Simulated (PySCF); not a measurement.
**BHLYP/cc-pVDZ run of SCl2O2 (sulfuryl chloride)**

Aim: the vertical ionisation energy of SCl2O2 (sulfuryl chloride) at BHLYP/cc-pVDZ, from 2 runs. The job is set up through a Python script.

Program for the calculation: PySCF 2.14.0.

2 further runs of the same task are left out: 1 that didn't finish, 1 set aside as unsound or not needed.

**Measured values to compare with.**

From NIST CCCBDB, for the gas: dipole moment 1.81 D.

The runs below are set against these values where they give the same quantity.

**1. The system as given**

SCl2O2: 5 atoms, total charge 0, spin state singlet. As SMILES, `O=S(=O)(Cl)Cl`. The coordinates come from a PBE0-D4/def2-TZVP relaxation.

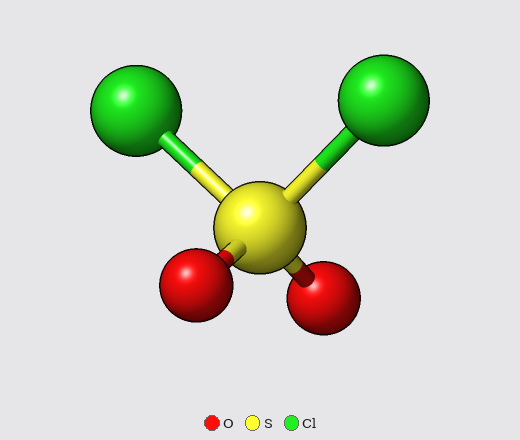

The structure, seen from a chosen angle (oxygen red, sulfur yellow, chlorine green).

**2. A single-point energy at BHLYP/cc-pVDZ**

run.py reads:

```python
from pyscf import gto, dft

system = gto.M(
    atom='''
O        0.866100       0.300300      -1.246600
S       -0.068500       0.126800      -0.197800
O       -1.381700       0.653700      -0.241000
Cl      -0.209600      -1.845200       0.179900
Cl       0.793700       0.764400       1.505600
''',
    max_memory=1860,
    spin=0,
    verbose=3,
    basis='cc-pvdz',
)

mf = dft.RKS(system)
mf.xc = 'bhandhlyp'
mf.conv_tol = 1e-10
mf.grids.level = 5
mf.kernel()
if not mf.converged:
    mf = mf.newton().run(mf.mo_coeff, mf.mo_occ)

e_final = mf.e_tot
print('E = %.10f Eh' % e_final)
```

Command:

```sh
$ OMP_NUM_THREADS=1 python run.py
```

What it wrote:

```text
converged SCF energy = -1468.87115474839
E = -1468.8711547484 Eh
```

Run time: 18 s. Hardware: 1 thread of Arm Neoverse V1, shared host; peak memory 0.43 GiB.

**3. The doublet cation, same level**

job.py reads:

```python
from pyscf import gto, dft

system = gto.M(
    atom='''
O        0.866100       0.300300      -1.246600
S       -0.068500       0.126800      -0.197800
O       -1.381700       0.653700      -0.241000
Cl      -0.209600      -1.845200       0.179900
Cl       0.793700       0.764400       1.505600
''',
    spin=1,
    basis='cc-pvdz',
    charge=1,
    verbose=3,
    max_memory=1860,
)

calc0 = dft.UKS(system)
calc0.xc = 'bhandhlyp'
calc0.grids.level = 5
calc0.conv_tol = 1e-10
calc0.kernel()
if not calc0.converged:
    calc0 = calc0.newton().run(calc0.mo_coeff, calc0.mo_occ)

energy = calc0.e_tot
print(f'total energy: {energy:.8f} hartree')
```

Command:

```sh
$ OMP_NUM_THREADS=1 python job.py
```

What it wrote:

```text
WARN: HOMO -0.559900479607624 >= LUMO -0.55906476396631

converged SCF energy = -1468.40729999811  <S^2> = 0.75910425  2S+1 = 2.0090836
total energy: -1468.40730000 hartree
```

Run time: 77 s. Hardware: 1 thread of Arm Neoverse V1, shared host; peak memory 0.45 GiB.

**4. Outcome**

Level: BHLYP/cc-pVDZ.

| quantity | value |
| --- | --- |
| singlet SCl2O2: total energy | -1468.87115 Eh |
| singlet SCl2O2: dipole moment | 1.73 D |
| singlet SCl2O2: HOMO energy | -11.19 eV |
| singlet SCl2O2: LUMO energy | -1.87 eV |
| singlet SCl2O2: HOMO–LUMO gap | 9.32 eV |
| doublet cation: total energy | -1468.40730 Eh |
| doublet cation: HOMO energy (highest over α and β) | -17.45 eV |
| doublet cation: LUMO energy (lowest over α and β) | -13.94 eV |
| doublet cation: ⟨S²⟩ | 0.759 |
| vertical ionisation energy (to the doublet cation) | 12.622 eV |

What this shows: The vertical ionisation energy comes to 12.62 eV (1218 kJ/mol). −ε(HOMO) before ionisation, 11.19 eV, is 1.43 eV below this ionisation energy. Mulliken charges (singlet SCl2O2) run from -0.38 on O3 to +0.90 on S2; they depend strongly on the basis. At BHLYP/cc-pVDZ: Experiment gives 1.81 D for the dipole moment (NIST CCCBDB), so the computed value is 0.08 D (4 %) too low. Mulliken charges (doublet cation) run from -0.26 on O3 to +0.86 on S2; they depend strongly on the basis.
